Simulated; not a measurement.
# Second-order quadrupolar lines: ¹⁷O in CO₂

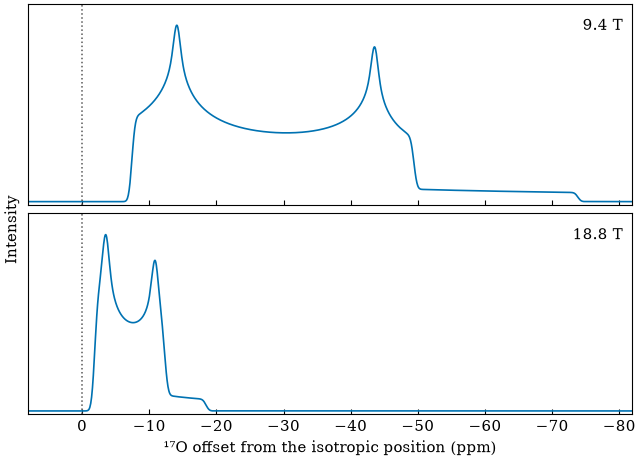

CO₂, tetragonal, space group P4₂/mnm (No. 136). The field gradients at the nuclei come from an LDA calculation by the program. ¹⁷O has spin 5/2. Drawn is its central transition under fast spinning, to second order in the quadrupolar coupling, with 0.90 ppm of broadening; dotted lines mark the isotropic shift.

```
site       neighbours  atoms in the computed cell  C_Q (MHz)     η
   O  one C at 1.14 Å                           4       3.80  0.16
```

The steps and horns of the line aren't separate sites; they belong to crystallites turned differently against the field. The second-order effect pulls the line to the right of its isotropic position, the centre of gravity of O by 29.7 ppm at 9.4 T and by 7.4 ppm at 18.8 T. In ppm it falls with the square of the field, so the line also narrows by the same factor, 4.0. A first run gave the cell a pressure of 24 GPa, so it stands for a compressed form.

Cost of the run (SCF and fields at the nuclei, LDA, CO2, 6 atoms, k-mesh 5×5×4, cutoff 420 eV): 1.2 s of wall time on 2 threads of Arm Neoverse V2, shared host.
